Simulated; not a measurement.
**In_Li (+1) in a 54-atom cell of LiF (Fm-3m)**

Wanted: the geometry of In_Li at charge +1 in LiF (Fm-3m), and the states that it brings. We take a cell of 54 host atoms with 1 Li taken out and 1 In put in.

Main program and level: unnamed code; plane-wave PAW DFT, PBEsol; relaxation and single points of a defect supercell at fixed charge in a uniform background.

## (1) The starting structure

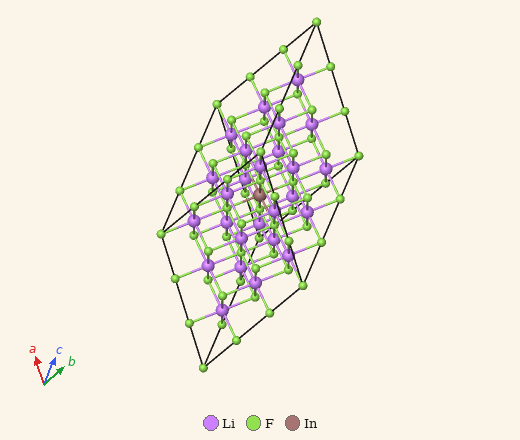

Start, viewed from a free direction; lithium purple, fluorine green, indium brown. Bonds to atoms that aren't drawn are left out. Some periodic images of atoms are drawn too.

The cell holds 54 atoms: 26 Li, 27 F and 1 In. Cell: a = 8.499 Å, b = 8.499 Å, c = 8.499 Å, α = 60.0°, β = 60.0°, γ = 60.0°. It derives from LiF (space group Fm-3m). Nearest the centre at fractional (0.667, 0.667, 0.333): In51 at 0.00 Å, F28 at 2.00 Å, F34 at 2.00 Å, F32 at 2.00 Å, F44 at 2.00 Å, F46 at 2.00 Å, F50 at 2.00 Å, Li13 at 2.83 Å. The cell carries charge +1.

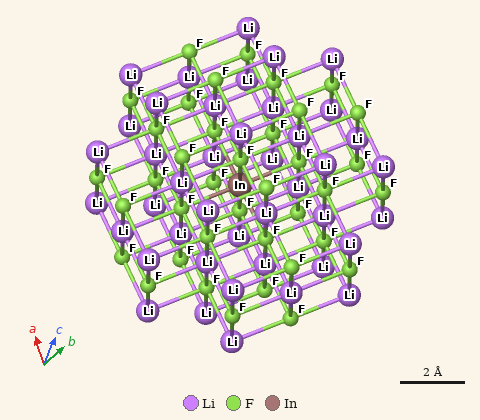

The atoms within 5 Å of the centre.

Structure file:

```xyz
54
Lattice="0.0000 6.0099 6.0099 6.0099 0.0000 6.0099 6.0099 6.0099 0.0000" Properties=species:S:1:pos:R:3 pbc="T T T"
Li    0.0000    0.0000    0.0000
F     2.0033    2.0033    2.0033
Li    2.0033    2.0033    0.0000
F     4.0066    4.0066    2.0033
Li    4.0066    4.0066    0.0000
F     6.0099    6.0099    2.0033
Li    2.0033    0.0000    2.0033
F     4.0066    2.0033    4.0066
Li    4.0066    2.0033    2.0033
F     6.0099    4.0066    4.0066
Li    6.0099    4.0066    2.0033
F     8.0132    6.0099    4.0066
Li    4.0066    0.0000    4.0066
F     6.0099    2.0033    6.0099
Li    6.0099    2.0033    4.0066
F     8.0132    4.0066    6.0099
Li    8.0132    4.0066    4.0066
F    10.0165    6.0099    6.0099
Li    0.0000    2.0033    2.0033
F     2.0033    4.0066    4.0066
Li    2.0033    4.0066    2.0033
F     4.0066    6.0099    4.0066
Li    4.0066    6.0099    2.0033
F     6.0099    8.0132    4.0066
Li    2.0033    2.0033    4.0066
F     4.0066    4.0066    6.0099
Li    4.0066    4.0066    4.0066
F     6.0099    6.0099    6.0099
Li    6.0099    6.0099    4.0066
F     8.0132    8.0132    6.0099
Li    4.0066    2.0033    6.0099
F     6.0099    4.0066    8.0132
Li    6.0099    4.0066    6.0099
F     8.0132    6.0099    8.0132
Li    8.0132    6.0099    6.0099
F    10.0165    8.0132    8.0132
Li    0.0000    4.0066    4.0066
F     2.0033    6.0099    6.0099
Li    2.0033    6.0099    4.0066
F     4.0066    8.0132    6.0099
Li    4.0066    8.0132    4.0066
F     6.0099   10.0165    6.0099
Li    2.0033    4.0066    6.0099
F     4.0066    6.0099    8.0132
Li    4.0066    6.0099    6.0099
F     6.0099    8.0132    8.0132
Li    6.0099    8.0132    6.0099
F     8.0132   10.0165    8.0132
Li    4.0066    4.0066    8.0132
F     6.0099    6.0099   10.0165
In    6.0099    6.0099    8.0132
F     8.0132    8.0132   10.0165
Li    8.0132    8.0132    8.0132
F    10.0165   10.0165   10.0165
```

Known beforehand: the electronic dielectric constant, 2.09, and the static one, 9.46, from a response run on this crystal (DFPT, PBEsol) at that run's own cell.

The cell's shortest repeat is 8.5 Å.

The run is spin-polarised, with the moment locked to 1 μB.

## (2) Relaxing the atoms, PBEsol

Each atom starts 0.05 Å or so off its site in a random direction: a symmetric start keeps its symmetry, and would miss off-centre moves and Jahn–Teller distortions. Forces are taken at one point at (¼, ¼, ¼). The cell holds 1 electron fewer than the neutral one, with a uniform background that keeps it neutral on the whole. The electron count is odd, so at least one spin is unpaired; this run locks the moment at 1 μB.

The input, qp1_M1.relax/input.yaml:

```yaml
crystal:
  lattice:
    - [0.0, 2.00329385, 2.00329385]
    - [2.00329385, 0.0, 2.00329385]
    - [2.00329385, 2.00329385, 0.0]
  atoms:
    - { symbol: Li, position: [0.0, 0.0, 0.0] }
    - { symbol: F, position: [0.5, 0.5, 0.5] }
  supercell: [3, 3, 3]
  defects: [{ substitution: { at: 50, symbol: In } }]
total_charge: 1
basis:
  ecutwfc: 420
  xc_grid: 2
hamiltonian:
  xc: pbesol
  pseudopotentials: { kind: paw, paw: { folder: soft_1 }, xc_functional: pbe }
kpoints:
  mp_grid: { grid: [1, 1, 1], shift: [0.25, 0.25, 0.25] }
magnetization:
  spin_polarized: true
  initial_magnetization: 1
  spin_locking: { lock_magnetization: hard }
scf:
  occupations: { method: fixed }
  max_iter: 100
output:
  forces: true
  charged_corrections: { epsilon: 2.09, static_epsilon: 9.46 }
relax:
  f_tol: 0.02
  max_steps: 80
  random_displacement: { amplitude: 0.05, seed: 7812 }
checkpoint:
  write: "../qp1_M1.relax.run"
  compress: false
  write_wavefunctions: true
  write_every: 100000
```

The run is started by

```sh
> dft run input.yaml --threads 4 --pin off --max-ram 7536MiB --backend cpu --events-out ev --progress --plain --runs-dir out
```

Numbers of over 12 decimals in the logs are rounded to 6 here.

The log of the run:

```text
[... repeated set-up lines and file paths are left out, and long positions are rounded to six places ...]
Engine: dft, aarch64-unknown-linux-gnu
Pseudopotentials: kind: paw
Pseudopotential: Li, paw, valence charge 3, recommended cutoff 420 eV (normal), soft_1/Li.paw
Pseudopotential: F, paw, valence charge 7, recommended cutoff 420 eV (normal), soft_1/F.paw
Pseudopotential: In, paw, valence charge 13, recommended cutoff 420 eV (normal), soft_1/In.paw
Functional definition: PBEsol
  exchange = pbesol_x
  correlation = pbesol_c
Crystal: 54 atoms, lattice volume = 434.138 Å³
Basis set: ecut = 420 eV, 8441 PW (Γ), exchange–correlation on 120×120×120 points (8 copies of the dense FFT grid, shifted against one another)
Bands: 194, of which v1, the nominal top of the filled ones, is band 140 counted from 1 (139 counted from 0)
Symmetry: 1 space group operations
k-points: 1
Non-local potential: Li, projectors of the file, l = 0: 3, l = 1: 2, l = 2: 1
Non-local potential: F, projectors of the file, l = 0: 2, l = 1: 2, l = 2: 1
Non-local potential: In, projectors of the file, l = 0: 2, l = 1: 2, l = 2: 2, l = 3: 1
PAW form: soft (Blöchl's): semilocal exchange-correlation on the pseudo side does not see the compensation charge
PAW frozen core: F, regenerated for the run's functional, and the local potential with it (the file was generated under x = pbe(κ = 0.804, μ = 0.219515), c = pbe(β = 0.066725))
PAW frozen core: In, regenerated for the run's functional, and the local potential with it (the file was generated under x = pbe(κ = 0.804, μ = 0.219515), c = pbe(β = 0.066725))
PAW one-centre angular grid: Li, 110 points (default); XC on 64 Gauss nodes
PAW one-centre angular grid: F, 110 points (default); XC on 64 Gauss nodes
PAW one-centre angular grid: In, 590 points (default); XC on 64 Gauss nodes
Initial density: superposition of atomic densities (chi_scale 0.1, normalization cell, long waves kept (reshape's long-wave potential 0.50 eV rms))
Starting moments: Σ|m| = 1 μB on 54 of 54 sites
Initial wavefunctions: pseudopotential atomic-orbital guess
Functional: x = pbesol(κ = 0.804, μ = 0.123457), c = pbesol(β = 0.046)
SCF iter   1: F=—  HF=-32498.755005 eV  |F-HF|=—  |Δ(HF+E_count)|=         —  Δρ=3.95e-2 (↑3.62e-2 ↓3.95e-2)  dr2=1.88e1  dr2_m=1.60e-1  M=1.000 μB ∫|m|=1.027 μB  β_m=0.30  ethr=3.10e-3  ⟨swp⟩=4.5  Hψ=1267  notcnv=0  defer=100
preconditioner: auto → Resta (q_TF=auto, 2.534 Å⁻¹)  ε∞=2.8  [insulator: Δε(μ)=3.168 eV  Ē_g=19.423 eV  n_scr=112 (ndim 8)  ℏωp=26.3 eV  f_vac=0.000  ε∞_Penn≈2.8]
spin=Collinear: Resta preconditioning applied to the charge; magnetization (m = ρ↑ − ρ↓) channel mixes plain (no charge-response kernel on spin).
SCF iter   2: F=—  HF=-32496.578394 eV  |F-HF|=—  |Δ(HF+E_count)|=    2.18e0  Δρ=2.57e-2 (↑2.35e-2 ↓2.57e-2)  dr2=7.57e0  dr2_m=7.36e-2  M=1.000 μB ∫|m|=1.029 μB  β_m=0.53  ethr=3.10e-3  ⟨swp⟩=3.0  Hψ=591  notcnv=0  defer=102
SCF iter   3: F=—  HF=-32496.556436 eV  |F-HF|=—  |Δ(HF+E_count)|=   2.20e-2  Δρ=6.92e-3 (↑6.41e-3 ↓6.92e-3)  dr2=5.23e-1  dr2_m=2.94e-3  M=1.000 μB ∫|m|=1.046 μB  β_m=0.59  ethr=2.71e-3  ⟨swp⟩=3.0  Hψ=539  notcnv=0  defer=100
SCF iter   4: F=—  HF=-32496.593765 eV  |F-HF|=—  |Δ(HF+E_count)|=   3.73e-2  Δρ=1.67e-3 (↑1.63e-3 ↓1.67e-3)  dr2=3.80e-2  dr2_m=1.49e-4  M=1.000 μB ∫|m|=1.056 μB  β_m=0.66  ethr=1.87e-4  ⟨swp⟩=2.0  Hψ=572  notcnv=0  defer=104
SCF iter   5: F=—  HF=-32496.609811 eV  |F-HF|=—  |Δ(HF+E_count)|=   1.60e-2  Δρ=4.66e-4 (↑4.66e-4 ↓4.59e-4)  dr2=1.94e-3  dr2_m=2.45e-5  M=1.000 μB ∫|m|=1.059 μB  β_m=0.83  ethr=1.36e-5  ⟨swp⟩=2.0  Hψ=517  notcnv=0  defer=105
SCF iter   6: F=—  HF=-32496.613187 eV  |F-HF|=—  |Δ(HF+E_count)|=   3.38e-3  Δρ=2.68e-4 (↑2.68e-4 ↓2.68e-4)  dr2=6.74e-4  dr2_m=1.01e-6  M=1.000 μB ∫|m|=1.059 μB  β_m=0.68  ethr=6.96e-7  ⟨swp⟩=2.0  Hψ=527  notcnv=0  defer=105
SCF iter   7: F=—  HF=-32496.613039 eV  |F-HF|=—  |Δ(HF+E_count)|=   1.48e-4  Δρ=3.70e-5 (↑3.70e-5 ↓3.40e-5)  dr2=1.18e-5  dr2_m=1.39e-7  M=1.000 μB ∫|m|=1.059 μB  β_m=0.81  ethr=2.42e-7  ⟨swp⟩=2.0  Hψ=524  notcnv=0  defer=105
SCF iter   8: F=-32496.613056 eV  HF=-32496.613055 eV  |F-HF|=7.88e-7  |Δ(HF+E_count)|=   1.67e-5  Δρ=9.07e-6 (↑9.07e-6 ↓8.46e-6)  dr2=8.13e-7  dr2_m=5.96e-9  M=1.000 μB ∫|m|=1.058 μB  ethr=3.58e-9  ⟨swp⟩=3.0  Hψ=881  notcnv=0
SCF 1 converged in 8 iterations: F = -32496.613056 eV  dr2 = 8.13e-7
  greatest PAW one-centre occupation: 1.000 electrons in one spin orbital (limit 2), on the Li atom at site 38 (counted from 0), in its partial waves of l = 0
relax step   1: F+E_penalty+E_count = -32496.61305626 eV  Δ(F+E_penalty+E_count) = +0.000e0 eV  max|allowed force component| = 4.397e0 eV/Å  Δτ_max = 0.0000 Å  (8 SCF iters, dr2 threshold 1.00e-5 eV, accepted)
[... the SCF cycles and remarks between the steps are left out from here to the last step ...]
relax step   2: F+E_penalty+E_count = -32498.88855084 eV  Δ(F+E_penalty+E_count) = -2.275e0 eV  max|allowed force component| = 1.426e0 eV/Å  Δτ_max = 0.1328 Å  (6 SCF iters, dr2 threshold 1.00e-4 eV, accepted)
relax step   3: F+E_penalty+E_count = -32499.44403244 eV  Δ(F+E_penalty+E_count) = -5.555e-1 eV  max|allowed force component| = 9.489e-2 eV/Å  Δτ_max = 0.1122 Å  (6 SCF iters, dr2 threshold 1.00e-4 eV, accepted)
relax step   4: F+E_penalty+E_count = -32499.45544783 eV  Δ(F+E_penalty+E_count) = -1.142e-2 eV  max|allowed force component| = 1.358e-2 eV/Å  Δτ_max = 0.0218 Å  (6 SCF iters, dr2 threshold 5.63e-7 eV, accepted)
iter 1 solved again at ethr=1.74e-10 eV; its pass at ethr=3.10e-3 eV (dr2=4.85e-7 eV) is discarded
SCF iter   1: F=—  HF=-32499.455448 eV  |F-HF|=—  |Δ(HF+E_count)|=         —  Δρ=6.92e-6 (↑6.72e-6 ↓6.92e-6)  dr2=4.84e-7  dr2_m=1.27e-9  M=1.000 μB ∫|m|=1.066 μB  β_m=0.30  ethr=1.74e-10  ⟨swp⟩=1.0  Hψ=923  notcnv=0  defer=100
iter 2 did not close the SCF: its close was put off for a magnetic moment that had not settled (scf_convergence_deferred on its scf_iter line)
SCF iter   2: F=-32499.455448 eV  HF=-32499.455448 eV  |F-HF|=3.58e-9  |Δ(HF+E_count)|=   7.83e-8  Δρ=2.69e-6 (↑2.60e-6 ↓2.69e-6)  dr2=9.10e-8  dr2_m=4.45e-10  M=1.000 μB ∫|m|=1.066 μB  β_m=0.39  ethr=3.58e-11  ⟨swp⟩=2.0  Hψ=1005  notcnv=0
SCF iter   3: F=-32499.455448 eV  HF=-32499.455448 eV  |F-HF|=9.82e-9  |Δ(HF+E_count)|=   1.44e-8  Δρ=1.17e-6 (↑1.13e-6 ↓1.17e-6)  dr2=2.36e-8  dr2_m=1.20e-10  M=1.000 μB ∫|m|=1.066 μB  ethr=3.26e-11  ⟨swp⟩=1.5  Hψ=905  notcnv=0
SCF 5 converged in 3 iterations: F = -32499.455448 eV  dr2 = 2.36e-8
relax step   5: F+E_penalty+E_count = -32499.45544809 eV  Δ(F+E_penalty+E_count) = -2.595e-7 eV  max|allowed force component| = 1.368e-2 eV/Å  Δτ_max = 0.0000 Å  (3 SCF iters, accepted)
NSCF: frozen V_eff on 1 k-points
the band table was solved once a step of the walk had ended and its energy, with any forces and stress, was formed, with the checks that follow a solve (1860 applications of the Hamiltonian). They found nothing against the state; [...]
SCF converged after 3 iterations
Magnetization: 1.0000 μB (140.0000 up, 139.0000 down)
Absolute magnetization: 1.0365 μB (∫|ρ↑−ρ↓|, with the PAW one-centre terms)
Spin contamination: 0.0006 ħ² per cell (⟨S²⟩ above its minimum at these occupations)
Per-site moments (μB) at R_I (Å): [(0.00158861, 0.773190), (-8.545818371982456e-5, 0.792429), (0.000122199, 0.825202), [... 51 left out ...]
Free energy (F): -32499.455448 eV
Harris-Foulkes:  -32499.455448 eV  (|F-HF|=9.82e-9)
Internal energy: -32499.455448 eV  (E = F + TS)
E sigma→0 (E₀):  -32499.455448 eV
Fermi energy:    6.454955 (↑ 6.454955, ↓ 1.630525) eV
--- Per-component energies (eV) ---
  E_band       = -2985.532299
  E_kinetic    = 6026.328863
  E_local      = -18159.016463  (includes V_loc(G=0)·N_el)
  E_nonlocal   = 2190.068265
  E_hartree    = 6347.975489
  E_xc         = -2445.708840
  E_vxc        = -3066.116111  (∫ρ·V_xc dr)
  E_paw        = -10079.577473  (= ΣΔE_a)
  E_vpaw       = -2672.773630  (= ΣTr[D̂ρ^β])
  E_aug_tail   = 0.025735  (compensation charges beyond the density's cutoff)
  E_ewald      = -16380.932880
  E_core_change = 1.381855  (= ΣΔE_core)
  E_smearing   = -0.000000  (= −TS)
  E_closure    = -0.000000  (closes the sum)
  E_deformation_potential = 16.363557  (in the stress; not in F)
  Σ components = -32499.455448   (vs F -32499.455448, Δ=0.00e0)
--- Forces (eV/Å), atoms counted from 1 ---
  atom   1  Li    -0.00012656    -0.00132460    -0.00142002
  atom   2  F      0.00078214     0.00086935     0.00005804
  [... 25 atoms left out ...]
  atom  28  F      0.00628227     0.01188557     0.01367772
  [... 3 atoms left out ...]
  atom  32  F     -0.01155003     0.01141549     0.01082374
  [... 1 atom left out ...]
  atom  34  F     -0.01063600     0.01237803    -0.00801077
  atom  35  Li     0.00218621     0.00105803     0.00007639
  [... 8 atoms left out ...]
  atom  44  F      0.01248620    -0.01167090     0.00602508
  [... 1 atom left out ...]
  atom  46  F      0.01196506    -0.01222860    -0.01305953
  atom  47  Li     0.00060640     0.00311190    -0.00205527
  [... 2 atoms left out ...]
  atom  50  F     -0.00567580    -0.01174926    -0.01203499
  atom  51  In    -0.00087876    -0.00006704     0.00190935
  [... 1 atom left out ...]
  atom  53  Li    -0.00023896    -0.00064378    -0.00093262
  [... 1 atom left out ...]
  max |Σ_I F_I| component: 3.63e-5 eV/Å
--- Charged-cell corrections in eV (Makov–Payne, q = +1.000 e, ε = 9.460) ---
  F (periodic)     = -32499.455448  (uncorrected; the corrections below are reported, never added to it)
  E_corr1          = +0.290309  (monopole, q²α_M/2εL)
  F Makov-Payne    = -32499.165139  (F + E_corr1; no measured alignment; for a localised charge, not one spread in a band: unchecked)
  no potential alignment in this run, which stands beside a crystal: run the host's input off dft write-host-input, and read the two finished runs by dft place-levels (neither reads a slab, a wire or a sheet, whose cell leaves a vacuum)
--- Band table (eV) ---
  k-point 0 ↑: bands = ["-38.4921", "-38.4768", "-38.4747", "-38.4700", [... 186 left out ...] "18.7996", "19.0171", "19.0379", "19.0435"]
  k-point 0 ↓: bands = ["-38.4902", "-38.4750", "-38.4727", "-38.4682", [... 186 left out ...] "18.8459", "19.0468", "19.0996", "19.1060"]
--- Relaxed structure (5 steps of the walk, 5 accepted, 0 SCFs on fresh bases) ---
  F+E_penalty+E_count = -32499.45544809 eV   max|allowed force component| = 1.368e-2 eV/Å
  atoms:
    - { symbol: Li, position: [0.005502, 0.004812, -0.004723] }
    - { symbol: F, position: [0.167039, 0.166474, 0.166224] }
    [... 25 atoms left out ...]
    - { symbol: F, position: [0.484311, 0.484128, 0.514869] }
    [... 3 atoms left out ...]
    - { symbol: F, position: [0.484062, 0.848380, 0.151571] }
    [... 1 atom left out ...]
    - { symbol: F, position: [0.485218, 0.849639, 0.515319] }
    - { symbol: Li, position: [0.318952, 0.666595, 0.681349] }
    [... 8 atoms left out ...]
    - { symbol: F, position: [0.849125, 0.483622, 0.151416] }
    [... 1 atom left out ...]
    - { symbol: F, position: [0.850358, 0.484824, 0.515205] }
    - { symbol: Li, position: [0.667111, 0.318515, 0.681345] }
    [... 2 atoms left out ...]
    - { symbol: F, position: [0.849681, 0.848750, 0.152210] }
    - { symbol: In, position: [0.667000, 0.666413, 0.333613] }
    [... 1 atom left out ...]
    - { symbol: Li, position: [0.667334, 0.666833, 0.681191] }
    [... 1 atom left out ...]
```

Wall time 37 s (4 threads of Arm Neoverse V1, shared host); peak memory 1.3 GiB; 2.4 min of CPU time.

The steps of the relaxation:

```csv
step,energy less that of the first step (eV),largest force component (eV/Å)
1,0.0000,4.3970
2,-2.2755,1.4261
3,-2.8310,0.0949
4,-2.8424,0.0136
5,-2.8424,0.0137
```

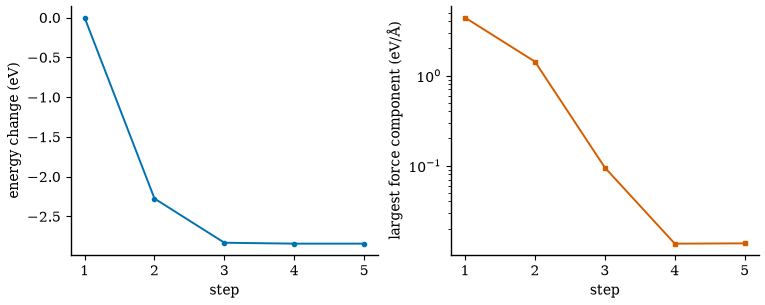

Energy and largest force along the relaxation.

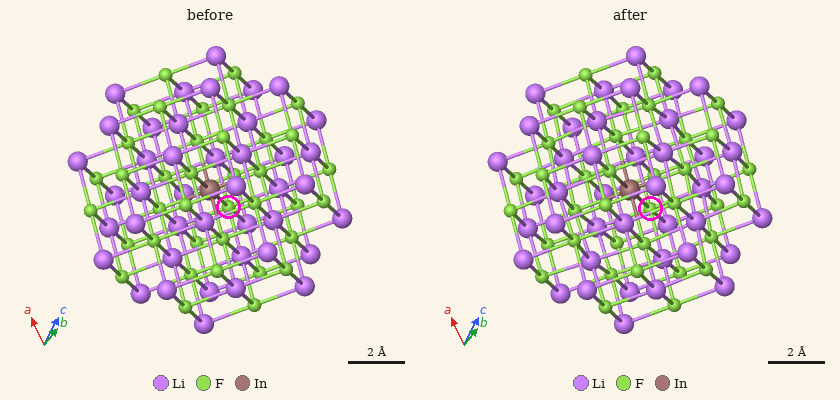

Before and after: the atoms that start within 5 Å of the centre. F28, which moves most, is ringed if it is among them.

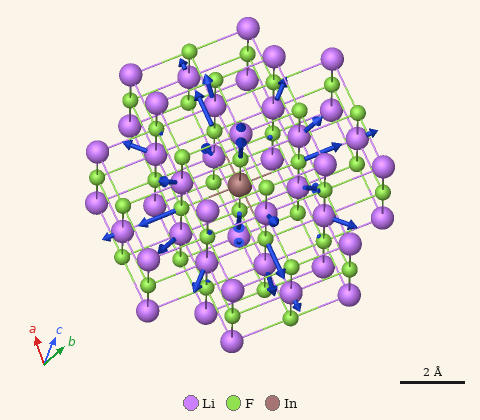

Displacements in the relaxation from the typed sites near the centre, exaggerated, the mean shift taken out; the longest in the cell stands for 0.19 Å.

The atoms that moved most (Å, from the sites as typed, ahead of the random displacement, the mean shift of all atoms taken out):

```csv
atom,dx,dy,dz,length
F28,-0.006,-0.008,-0.191,0.192
F46,0.000,0.190,0.009,0.191
F44,-0.190,0.000,-0.005,0.190
F34,0.190,0.000,0.007,0.190
F32,0.000,-0.190,-0.007,0.190
F50,0.006,0.008,0.189,0.189
Li9,-0.088,0.088,0.001,0.125
Li33,-0.001,-0.088,-0.088,0.125
```

The largest force component ends at 0.0137 eV/Å, within the tolerance of 0.02 eV/Å. The energy fell by 2.84 eV, counted from the randomly displaced start.

Neighbours of In51 at the end:

```csv
atom,distance (Å)
F34,2.193
F46,2.193
F28,2.193
F32,2.193
F44,2.194
F50,2.194
Li47,2.956
Li35,2.957
Li45,2.957
Li53,2.957
Li33,2.957
Li49,2.957
Li21,2.958
Li37,2.958
Li9,2.958
Li13,2.958
```

(Continued in part 2 of 2.)

[Logs are printed without paths, hosts, clocks, repeated set-up lines and the standing remarks that a program may print on its own settings, such as how far it seeks lower states.]

[Hosts, paths, dates, database ids (printed as entryN), source tags and the programs' standing remarks are cut or masked in the printed files.]

[A defect's name tells the site on which it was built; relaxed atoms can leave that site.]

[For some hosts the program warned that the k-mesh of the response run may be too coarse for force constants and the static dielectric constant; such warnings are not shown here.]
